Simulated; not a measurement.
**Al3NiSn: one candidate of a structure search**

Aim: relax a trial structure of Al3NiSn and see where it ends.

Program: an electronic-structure code. Level of theory: DFT PBE, scalar-relativistic, plane waves, PAW. These are calculated values, not measurements.

### 1 The structure to begin with

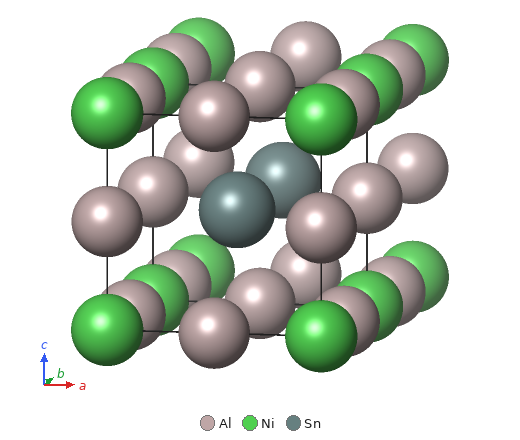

The starting structure, seen slightly off an axis (aluminium light grey, nickel green, tin teal). 1×2×1 cells are drawn. Atoms on the faces are drawn again on the opposite ones.

Structure file:

```cif
data_structure
_symmetry_space_group_name_H-M 'Pm-3m'
_symmetry_Int_Tables_number 221
_cell_length_a 4.3737
_cell_length_b 4.3737
_cell_length_c 4.3737
_cell_angle_alpha 90.000
_cell_angle_beta 90.000
_cell_angle_gamma 90.000
_cell_volume 83.66
loop_
_atom_site_label
_atom_site_type_symbol
_atom_site_symmetry_multiplicity
_atom_site_Wyckoff_symbol
_atom_site_fract_x
_atom_site_fract_y
_atom_site_fract_z
_atom_site_occupancy
Al1 Al 3 d 0.50000 0.00000 0.00000 1
Ni1 Ni 1 a 0.00000 0.00000 0.00000 1
Sn1 Sn 1 b 0.50000 0.50000 0.50000 1
```

The cell is invented: species swapped into a database cell of NiAgF3 (Pm-3m, No. 221), with Sn on the Ag sites and Al on the F sites. The dimensions are guesses.

### 2 The guess as it stands, on a coarse mesh

input.yaml reads:

```yaml
crystal:
  lattice:
    - [4.37366363, 0.0, 0.0]
    - [0.0, 4.37366363, 0.0]
    - [0.0, 0.0, 4.37366363]
  atoms:
    - { symbol: Al, position: [0.5, 0.0, 0.0] }
    - { symbol: Al, position: [0.0, 0.5, 0.0] }
    - { symbol: Al, position: [0.0, 0.0, 0.5] }
    - { symbol: Ni, position: [0.0, 0.0, 0.0], spin: 2.0 }
    - { symbol: Sn, position: [0.5, 0.5, 0.5] }
basis:
  ecutwfc: 420
kpoints:
  mp_grid: { grid: [4, 4, 4] }
hamiltonian:
  xc: pbe
scf:
  occupations: { method: gaussian, width: 0.1 }
  lower_state_search: "off"
output:
  forces: true
  stress: true
  eigenvalues: true
  populations: true
magnetization:
  spin_polarized: true
```

On the command line:

```console
> dft run input.yaml --threads 1 --pin off --max-ram 2048MiB --backend cpu --events-out ev --progress --plain --runs-dir out
```

Standard output, shortened:

```text
Warning: RAYON_NUM_THREADS=1 ignored (pool sized by the plan → 1); use --threads N
[...]
Pseudopotentials: kind: paw
Pseudopotential: Al, paw, valence charge 3, recommended cutoff 420 eV (normal), Al.paw
Pseudopotential: Ni, paw, valence charge 18, recommended cutoff 420 eV (normal), Ni.paw
Pseudopotential: Sn, paw, valence charge 14, recommended cutoff 420 eV (normal), Sn.paw
Functional definition: PBE
[...]
Crystal: 5 atoms, lattice volume = 83.664 Å³
Basis set: ecut = 420 eV, 1647 PW (Γ), exchange–correlation on 60×60×60 points (8 copies of the dense FFT grid, shifted against one another)
Bands: 27, of which v1, the nominal top of the filled ones, is band 21 counted from 1 (20 counted from 0)
Symmetry: 48 space group operations
Space group: Pm-3m (ITA 221), of the structure as read, at distance tolerance 4.4e-5 Å
Magnetic group: BNS 221.92 (UNI 1594), of the structure as read, at distance tolerance 4.4e-5 Å
k-points: 10 of 64
[...]
Starting moments: Σ|m| = 2 μB on 1 of 5 sites
[...]
SCF iter   1: F=—  HF=-13478.529423 eV  |F-HF|=—  |Δ(HF+E_count)|=         —  Δρ=1.42e-1 (↑4.14e-2 ↓1.42e-1)  dr2=1.63e1  dr2_m=6.05e0  M=0.379 μB ∫|m|=0.426 μB  β_m=0.30  ethr=3.10e-3  ⟨swp⟩=8.0  Hψ=2716  notcnv=0
[...]
spin=Collinear: Kerker preconditioning applied to the charge; magnetization (m = ρ↑ − ρ↓) channel mixes plain (no charge-response kernel on spin).
[...]
WARN: the starting moments were not kept: the SCF closed with an absolute magnetisation of 1.7e-5 μB, where they sum to 2 μB in size (1 site). That is at most 0.1 of that sum. Measured as dr2_m measures the in/out step, that magnetisation stands 4.4e-11 eV from none, at or under the [...]
SCF converged after 14 iterations
Magnetization: 0.0000 μB (20.5000 up, 20.5000 down)
Absolute magnetization: 0.0000 μB (∫|ρ↑−ρ↓|, with the PAW one-centre terms)
Spin contamination: 0.0000 ħ² per cell (⟨S²⟩ above its minimum at these occupations)
Per-site moments (μB) at R_I (Å): [(5.810603846549336e-7, 0.9020681236875), (5.810603841834068e-7, 0.9020681236875), (5.810603847549056e-7, 0.9020681236875), (2.8476295182088434e-6, 0.9020681236875), (4.0419806113737666e-7, 1.2757169747033132)]
Free energy (F): -13476.018451 eV
[...]
E sigma→0 (E₀):  -13476.012760 eV
Entropy (-TS):   -0.011382 eV (-2.276 meV/atom)
Fermi energy:    10.666368 eV
[...]
--- Forces (eV/Å), atoms counted from 1 ---
  atom   1  Al    -0.00000000     0.00000000     0.00000000
  atom   2  Al    -0.00000000     0.00000000     0.00000000
  atom   3  Al    -0.00000000     0.00000000    -0.00000000
  atom   4  Ni    -0.00000000    -0.00000000     0.00000000
  atom   5  Sn     0.00000000     0.00000000     0.00000000
[...]
--- Stress (GPa, compression-positive) ---
       14.216603      -0.000000       0.000000
        0.000000      14.216603       0.000000
        0.000000       0.000000      14.216603
  P = ⅓ Tr σ = 14.2166 GPa (142.166 kbar)
--- Band table (eV; the first three rows and the last of 20) ---
[... band rows left out ...]
[...]
--- Löwdin populations: 5 sites ---
  site symbol       q [e]    m [muB]
     0     Al      3.0648     0.0000
     1     Al      3.0648     0.0000
     2     Al      3.0648     0.0000
     3     Ni     17.6726     0.0000
     4     Sn     13.8300     0.0000
  spilling = 0.007390 (of n_electrons = 41.000000)
```

Run time: 5.4 s. Hardware: 1 thread of Intel Xeon Platinum 8488C (Sapphire Rapids), shared host; peak memory 0.42 GiB.

Site by site:

```
atom  Löwdin electrons
 Al1              3.06
 Al2              3.06
 Al3              3.06
 Ni4             17.67
 Sn5             13.83
```

The Löwdin counts miss 0.30 of the 41 electrons, which the atomic orbitals do not span, so they are no charges.

The probe gives pressure 14.2 GPa, largest force 0.00 eV/Å, gap on this mesh none (metal). A cheap, loose relaxation comes first.

### 3 A loose first relaxation

input.yaml, as its differences from that of step 2:

```diff
@@ -27 +27,6 @@
   spin_polarized: true
+relax:
+  adjacent_minimum: "off"
+  f_tol: 0.04
+  max_steps: 70
+  cell: { stress_tol: 0.4 }
```

On the command line:

```console
> dft run input.yaml --threads 1 --pin off --max-ram 2048MiB --backend cpu --events-out ev --progress --plain --runs-dir out
```

Standard output:

```text
Warning: RAYON_NUM_THREADS=1 ignored (pool sized by the plan → 1); use --threads N
Engine: dft, x86_64-unknown-linux-gnu
Pseudopotentials: kind: paw
Pseudopotential: Al, paw, valence charge 3, recommended cutoff 420 eV (normal), Al.paw
Pseudopotential: Ni, paw, valence charge 18, recommended cutoff 420 eV (normal), Ni.paw
Pseudopotential: Sn, paw, valence charge 14, recommended cutoff 420 eV (normal), Sn.paw
Functional definition: PBE
  parameter kappa = 0.804
  parameter beta = 0.06672455060314922
  exchange = pbe_x(kappa = kappa, mu = beta*pi^2/3)
  correlation = pbe_c(beta = beta)
Crystal: 5 atoms, lattice volume = 83.664 Å³
Basis set: ecut = 420 eV, 1647 PW (Γ), exchange–correlation on 60×60×60 points (8 copies of the dense FFT grid, shifted against one another)
Bands: 27, of which v1, the nominal top of the filled ones, is band 21 counted from 1 (20 counted from 0)
Symmetry: 48 space group operations
Space group: Pm-3m (ITA 221), of the structure as read, at distance tolerance 4.4e-5 Å
Magnetic group: BNS 221.92 (UNI 1594), of the structure as read, at distance tolerance 4.4e-5 Å
k-points: 10 of 64
Non-local potential: Al, projectors of the file, l = 0: 2, l = 1: 2, l = 2: 1
Non-local potential: Ni, projectors of the file, l = 0: 3, l = 1: 2, l = 2: 3, l = 3: 1
Non-local potential: Sn, projectors of the file, l = 0: 2, l = 1: 2, l = 2: 2, l = 3: 2
PAW form: soft (Blöchl's): semilocal exchange-correlation on the pseudo side does not see the compensation charge
PAW one-centre angular grid: Al, 110 points (default); XC on 64 Gauss nodes
PAW one-centre angular grid: Ni, 590 points (default); XC on 64 Gauss nodes
PAW one-centre angular grid: Sn, 590 points (default); XC on 64 Gauss nodes
Initial density: superposition of atomic densities (chi_scale 0.1, normalization cell)
Starting moments: Σ|m| = 2 μB on 1 of 5 sites
Initial wavefunctions: pseudopotential atomic-orbital guess
Functional: x = pbe(κ = 0.804, μ = 0.2195149727645171), c = pbe(β = 0.06672455060314922)
SCF iter   1: F=—  HF=-13478.529423 eV  |F-HF|=—  |Δ(HF+E_count)|=         —  Δρ=1.42e-1 (↑4.14e-2 ↓1.42e-1)  dr2=1.63e1  dr2_m=6.05e0  M=0.379 μB ∫|m|=0.426 μB  β_m=0.30  ethr=3.10e-3  ⟨swp⟩=8.0  Hψ=2716  notcnv=0
preconditioner: auto → Kerker (q_TF=auto, 2.423 Å⁻¹)  [metal: Δε(μ)=0.046 eV  Ē_g=12.877 eV  σ=0.100 eV  W_gap=0.25  n_scr=18 (ndim 8)  ℏωp=23.3 eV  f_vac=0.000  D(μ)=4.17/eV (n_scr^D=32)]
spin=Collinear: Kerker preconditioning applied to the charge; magnetization (m = ρ↑ − ρ↓) channel mixes plain (no charge-response kernel on spin).
SCF iter   2: F=—  HF=-13476.684786 eV  |F-HF|=—  |Δ(HF+E_count)|=    1.84e0  Δρ=9.39e-2 (↑9.39e-2 ↓6.89e-2)  dr2=3.36e0  dr2_m=4.67e0  M=0.554 μB ∫|m|=0.707 μB  β_m=0.30  ethr=3.10e-3  ⟨swp⟩=3.3  Hψ=1289  notcnv=0  defer=22
Mixer restart at iter 2: flushing history
spin-set hold released at iteration 2 (the charge has settled, or the pull on large starting moments outlasts its swing): the magnetisation degrees of freedom join the quasi-Newton model from the next iteration; the mixer history was flushed
SCF iter   3: F=—  HF=-13476.407072 eV  |F-HF|=—  |Δ(HF+E_count)|=   2.78e-1  Δρ=7.27e-2 (↑5.60e-2 ↓7.27e-2)  dr2=2.92e0  dr2_m=3.00e0  M=0.393 μB ∫|m|=0.522 μB  β_m=0.65  ethr=3.10e-3  ⟨swp⟩=2.1  Hψ=968  notcnv=0  defer=24
SCF iter   4: F=—  HF=-13477.752054 eV  |F-HF|=—  |Δ(HF+E_count)|=    1.34e0  Δρ=1.05e-1 (↑1.05e-1 ↓7.49e-2)  dr2=1.73e1  dr2_m=1.86e-1  M=0.149 μB ∫|m|=0.321 μB  β_m=0.23  ethr=3.10e-3  ⟨swp⟩=3.5  Hψ=1244  notcnv=0  defer=24  recentre
SCF iter   5: F=—  HF=-13476.154271 eV  |F-HF|=—  |Δ(HF+E_count)|=    1.60e0  Δρ=3.81e-2 (↑3.81e-2 ↓2.92e-2)  dr2=6.42e-1  dr2_m=7.94e-1  M=0.177 μB ∫|m|=0.330 μB  β_m=0.43  ethr=3.10e-3  ⟨swp⟩=3.0  Hψ=1255  notcnv=0  defer=24
SCF iter   6: F=—  HF=-13476.023558 eV  |F-HF|=—  |Δ(HF+E_count)|=   1.31e-1  Δρ=7.00e-3 (↑7.00e-3 ↓4.71e-3)  dr2=6.91e-2  dr2_m=1.37e-3  M=0.033 μB ∫|m|=0.082 μB  β_m=0.72  ethr=1.57e-3  ⟨swp⟩=2.9  Hψ=956  notcnv=0  defer=26
SCF iter   7: F=—  HF=-13476.018898 eV  |F-HF|=—  |Δ(HF+E_count)|=   4.66e-3  Δρ=1.60e-3 (↑1.60e-3 ↓1.51e-3)  dr2=6.79e-3  dr2_m=7.54e-5  M=0.022 μB ∫|m|=0.037 μB  β_m=0.86  ethr=1.68e-4  ⟨swp⟩=1.9  Hψ=688  notcnv=0  defer=26
SCF iter   8: F=—  HF=-13476.018420 eV  |F-HF|=—  |Δ(HF+E_count)|=   4.78e-4  Δρ=3.95e-4 (↑3.95e-4 ↓2.17e-4)  dr2=2.02e-4  dr2_m=4.62e-5  M=0.013 μB ∫|m|=0.018 μB  β_m=0.93  ethr=1.66e-5  ⟨swp⟩=1.6  Hψ=566  notcnv=0  defer=26
SCF iter   9: F=—  HF=-13476.018473 eV  |F-HF|=—  |Δ(HF+E_count)|=   5.30e-5  Δρ=1.39e-4 (↑5.91e-5 ↓1.39e-4)  dr2=1.17e-5  dr2_m=4.08e-6  M=0.005 μB ∫|m|=0.008 μB  β_m=0.96  ethr=4.92e-7  ⟨swp⟩=2.0  Hψ=721  notcnv=0  defer=26
SCF iter  10: F=—  HF=-13476.018451 eV  |F-HF|=—  |Δ(HF+E_count)|=   2.22e-5  Δρ=1.15e-4 (↑1.15e-4 ↓4.81e-5)  dr2=1.53e-5  dr2_m=1.05e-6  M=0.002 μB ∫|m|=0.003 μB  β_m=0.98  ethr=2.85e-8  ⟨swp⟩=2.0  Hψ=915  notcnv=0  defer=26
SCF iter  11: F=—  HF=-13476.018451 eV  |F-HF|=—  |Δ(HF+E_count)|=   2.17e-7  Δρ=4.37e-5 (↑4.37e-5 ↓2.55e-5)  dr2=3.20e-6  dr2_m=1.18e-7  M=0.001 μB ∫|m|=0.001 μB  β_m=0.90  ethr=2.85e-8  ⟨swp⟩=1.8  Hψ=589  notcnv=0  defer=26
SCF iter  12: F=—  HF=-13476.018451 eV  |F-HF|=—  |Δ(HF+E_count)|=   1.20e-8  Δρ=1.32e-5 (↑1.32e-5 ↓9.83e-6)  dr2=3.59e-7  dr2_m=5.38e-9  M=0.000 μB ∫|m|=0.000 μB  β_m=0.95  ethr=7.81e-9  ⟨swp⟩=2.1  Hψ=660  notcnv=0  defer=26
iter 13 did not close the SCF: its close was put off for a magnetic moment that had not settled (scf_convergence_deferred on its scf_iter line)
SCF iter  13: F=-13476.018451 eV  HF=-13476.018451 eV  |F-HF|=1.22e-8  |Δ(HF+E_count)|=   1.18e-8  Δρ=2.58e-6 (↑2.58e-6 ↓2.10e-6)  dr2=1.42e-8  dr2_m=1.99e-10  M=0.000 μB ∫|m|=0.000 μB  β_m=0.94  ethr=2.44e-10  ⟨swp⟩=11.1  Hψ=2407  notcnv=0
SCF iter  14: F=-13476.018451 eV  HF=-13476.018451 eV  |F-HF|=6.91e-11  |Δ(HF+E_count)|=   1.20e-9  Δρ=2.84e-7 (↑2.37e-7 ↓2.84e-7)  dr2=1.75e-10  dr2_m=1.80e-11  M=0.000 μB ∫|m|=0.000 μB  ethr=3.47e-11  ⟨swp⟩=1.7  Hψ=1526  notcnv=0
WARN: the starting moments were not kept: the SCF closed with an absolute magnetisation of 1.7e-5 μB, where they sum to 2 μB in size (1 site). That is at most 0.1 of that sum. Measured as dr2_m measures the in/out step, that magnetisation stands 4.4e-11 eV from none, at or under the dr2_threshold of 1.0e-7 eV: it is no larger than a step whose dr2_m would equal this threshold. The system may hold no moment; this SCF shows only that its start led to no more than that. To try another start: raise the starting moments (crystal.atoms[].spin, magnetization.per_species, magnetization.initial_magnetization, or on a non-collinear deck that types none of these the spinor_matrix: blocks that start its atoms; where the total moment is fixed, keep their sum and leave initial_magnetization as it is; typed ones take the place of any that the run laid by itself, positive ones on a crystal's lanthanoids without a Hubbard term where scf.initial_density.shell_occupations: [] is typed) or, if the notice of its spin-set hold's release reads "site moments contracting" or "site moments show no strong build", lengthen the hold (scf.mixing.spin_hold: { on: { confirm: 4 } }). Each may lead to a state that holds a moment. A second SCF, from the converged charge density, with the starting moments and any scf.initial_density.shell_occupations laid on it anew, would have followed, and was not run: the deck does not ask for one (magnetization.retry_lost_moments is false, the default). To let it run, set magnetization.retry_lost_moments: true and run the deck again, where that key's refused combinations let it; where memory then withholds it, that run's warning says so.
SCF 1 converged in 14 iterations: F = -13476.018451 eV  dr2 = 1.75e-10
relax step   1: F+E_penalty+E_count = -13476.01845141 eV  Δ(F+E_penalty+E_count) = +0.000e0 eV  max|allowed force component| = 2.585e-29 eV/Å  Δτ_max = 0.0000 Å  P = +14.217 GPa  Ω = 83.664 Å³  (14 SCF iters, dr2 threshold 1.00e-7 eV, accepted)
[... 23 lines left out ...]
relax step   2: F+E_penalty+E_count = -13476.46426869 eV  Δ(F+E_penalty+E_count) = -4.458e-1 eV  max|allowed force component| = 2.692e-29 eV/Å  Δτ_max = 0.0000 Å  P = +3.364 GPa  Ω = 92.245 Å³  energy of the carried Pulay correction = -2.748e-3 eV  (9 SCF iters, dr2 threshold 5.00e-7 eV, accepted)
[... 18 lines left out ...]
relax step   3: F+E_penalty+E_count = -13476.49995733 eV  Δ(F+E_penalty+E_count) = -3.569e-2 eV  max|allowed force component| = 2.353e-29 eV/Å  Δτ_max = 0.0000 Å  P = +0.586 GPa  Ω = 95.272 Å³  energy of the carried Pulay correction = -3.655e-3 eV  (9 SCF iters, dr2 threshold 5.00e-7 eV, accepted)
[... 16 lines left out ...]
relax step   4: F+E_penalty+E_count = -13476.50104178 eV  Δ(F+E_penalty+E_count) = -1.084e-3 eV  max|allowed force component| = 3.342e-30 eV/Å  Δτ_max = 0.0000 Å  P = +0.035 GPa  Ω = 95.935 Å³  energy of the carried Pulay correction = -3.850e-3 eV  (8 SCF iters, dr2 threshold 5.00e-7 eV, accepted)
[... 14 lines left out ...]
relax step   5: F+E_penalty+E_count = -13476.50811811 eV  Δ(F+E_penalty+E_count) = -7.076e-3 eV  max|allowed force component| = 1.179e-29 eV/Å  Δτ_max = 0.0000 Å  P = +0.142 GPa  Ω = 95.935 Å³  stress off target by 1.42e-1 GPa  SCF on the basis re-selected at this cell (its energy is not comparable with the rows above)  (7 SCF iters)
basis re-selected at this cell: Δ(F+E_penalty+E_count) = -7.076e-3 eV, ΔP = +0.107 GPa vs the last step (what re-selecting the basis moved, of the pressure what is left beyond the Pulay correction that the steps carried, after the strain that the cell walked since its last selection, with what the two solves' SCF thresholds leave and, on support functions, any second-order correction that the steps lacked; it is no measure of the basis error at this ecutwfc). The dense FFT grid was sized anew with the basis: this SCF ran on 32×32×32 points, the steps before it on 30×30×30, so part of this shift can come from that change (see relax.cell in the input reference). This SCF's stress stands 1.42e-1 GPa from its target on what of the cell is left free (relax.cell.stress_tol is 4.00e-1 GPa) and its largest allowed force component is 1.18e-29 eV/Å (relax.f_tol is 4.00e-2 eV/Å): within both
SCF converged after 7 iterations
Magnetization: -0.0000 μB (20.5000 up, 20.5000 down)
Absolute magnetization: 0.0000 μB (∫|ρ↑−ρ↓|, with the PAW one-centre terms)
Spin contamination: 0.0000 ħ² per cell (⟨S²⟩ above its minimum at these occupations)
Per-site moments (μB) at R_I (Å): [(-3.069603798392852e-9, 0.9441775584427758), (-3.0696042313944506e-9, 0.9441775584427758), (-3.069603984583693e-9, 0.9441775584427758), (-9.774778950513031e-8, 0.9441775584427758), (-2.621215497317901e-9, 1.3352687084380892)]
Free energy (F): -13476.508118 eV
Harris-Foulkes:  -13476.508118 eV  (|F-HF|=1.22e-10)
Internal energy: -13476.499746 eV  (E = F + TS)
E sigma→0 (E₀):  -13476.503932 eV
Entropy (-TS):   -0.008373 eV (-1.675 meV/atom)
Fermi energy:    8.852057 eV
--- Per-component energies (eV) ---
  E_band       = -523.888872
  E_kinetic    = 537.669765
  E_local      = -6463.418192  (includes V_loc(G=0)·N_el)
  E_nonlocal   = 632.709393
  E_hartree    = 2975.793270
  E_xc         = -586.305454
  E_vxc        = -291.782840  (∫ρ·V_xc dr)
  E_paw        = -7167.122639  (= ΣΔE_a)
  E_vpaw       = -890.655710  (= ΣTr[D̂ρ^β])
  E_aug_tail   = 0.000475  (compensation charges beyond the density's cutoff)
  E_ewald      = -3405.826364
  E_smearing   = -0.008373  (= −TS)
  E_closure    = 0.000000  (closes the sum)
  Σ components = -13476.508118   (vs F -13476.508118, Δ=0.00e0)
--- Forces (eV/Å), atoms counted from 1 ---
  atom   1  Al    -0.00000000     0.00000000     0.00000000
  atom   2  Al    -0.00000000    -0.00000000    -0.00000000
  atom   3  Al    -0.00000000    -0.00000000     0.00000000
  atom   4  Ni     0.00000000    -0.00000000    -0.00000000
  atom   5  Sn    -0.00000000     0.00000000     0.00000000
  max |Σ_I F_I| component: 1.47e-29 eV/Å
--- Stress (GPa, compression-positive) ---
        0.141901      -0.000000      -0.000000
       -0.000000       0.141901      -0.000000
       -0.000000      -0.000000       0.141901
  P = ⅓ Tr σ = 0.1419 GPa (1.419 kbar)
--- Band table (eV; the first three rows and the last of 20) ---
  k-point 0 ↑: bands = ["-94.7076", "-55.1186", "-55.1186", "-55.1186", "-12.4808", "-12.4808", "-12.4759", "-12.4759", "-12.4759", "-1.3290", "4.4638", "4.8173", "4.8173", "5.8373", "5.8373", "5.8373", "6.3689", "6.3689", "6.3689", "8.7317", "8.7317", "11.4928", "11.4928", "11.4928", "12.6410", "12.6410", "12.6410"]
[... 3 lines left out ...]
--- Relaxed structure (4 steps of the walk, 4 accepted, 1 SCFs on fresh bases) ---
  F+E_penalty+E_count = -13476.50811811 eV   max|allowed force component| = 1.179e-29 eV/Å   (the final SCF, on the basis selected at the relaxed cell)
  cell:  # Å, volume = 95.9355 Å³
    - [4.577830586389216, -2.64815367353245e-34, -1.7975346147614202e-33]
    - [2.4876595115001794e-34, 4.577830586389216, 3.209883240645393e-35]
    - [-1.7975346147614202e-33, 3.209883240645393e-35, 4.577830586389216]
  atoms:
    - { symbol: Al, position: [0.5, -1.1008676634654165e-36, -6.8804228963404664e-37] }
    - { symbol: Al, position: [-3.6695588781072135e-36, 0.5, -2.29347429880021e-37] }
    - { symbol: Al, position: [-3.66955887809432e-36, -2.0182573829668172e-36, 0.5] }
    - { symbol: Ni, position: [-3.669558878110132e-36, 1.1926066353231135e-36, 2.2934742988569525e-37] }
    - { symbol: Sn, position: [0.5, 0.5, 0.5] }
--- Löwdin populations: 5 sites ---
  site symbol       q [e]    m [muB]
     0     Al      3.0859    -0.0000
     1     Al      3.0859    -0.0000
     2     Al      3.0859    -0.0000
     3     Ni     17.6234    -0.0000
     4     Sn     13.8396    -0.0000
  spilling = 0.006813 (of n_electrons = 41.000000)
```

Run time: 18 s. Hardware: 1 thread of Intel Xeon Platinum 8488C (Sapphire Rapids), shared host; peak memory 0.46 GiB.

Step by step:

| step | E - E(step 1) (eV/cell) | largest force component (eV/Å) | pressure (GPa) | volume (Å³) |
| --- | --- | --- | --- | --- |
| 1 | 0.0000 | 0.0000 | 14.22 | 83.66 |
| 2 | -0.4458 | 0.0000 | 3.36 | 92.24 |
| 3 | -0.4815 | 0.0000 | 0.59 | 95.27 |
| 4 | -0.4826 | 0.0000 | 0.03 | 95.94 |
| 5 | -0.4897 | 0.0000 | 0.14 | 95.94 |

Step 1 is the start. Step 5 repeats the geometry before it on a plane-wave basis chosen anew for that cell, so its energy need not be comparable with the rows above.

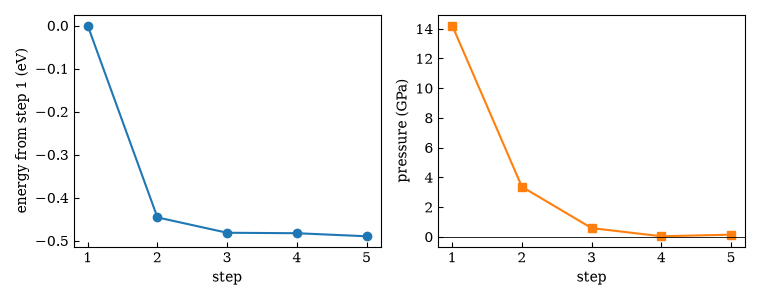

Energy and pressure along the relaxation.

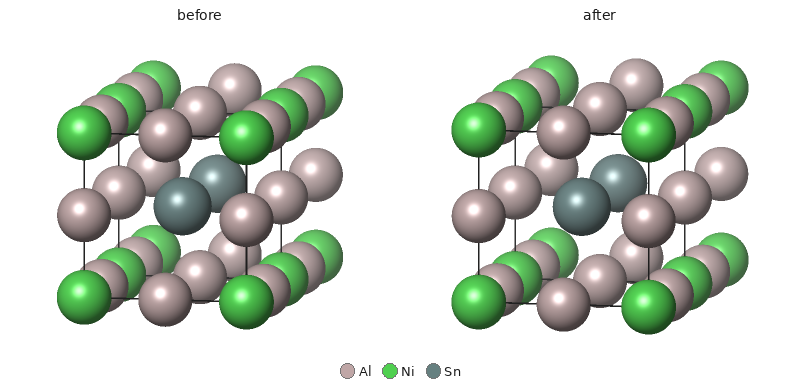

Before and after, at one scale.

|  | before | after | change |
| --- | --- | --- | --- |
| a (Å) | 4.374 | 4.578 | +4.7 % |
| b (Å) | 4.374 | 4.578 | +4.7 % |
| c (Å) | 4.374 | 4.578 | +4.7 % |
| volume (Å³/atom) | 16.73 | 19.19 | +14.7 % |
| shortest distance (Å) | 2.187 | 2.289 | +4.7 % |
| space group (0.01 Å) | Pm-3m | Pm-3m | same |

The run keeps the 48 symmetry operations of the start, so it could not have lowered the symmetry.

Site by site:

```
atom  Löwdin electrons
 Al1              3.09
 Al2              3.09
 Al3              3.09
 Ni4             17.62
 Sn5             13.84
```

The Löwdin counts miss 0.28 of the 41 electrons, which the atomic orbitals do not span, so they are no charges.

(Continued in part 2 of 2.)
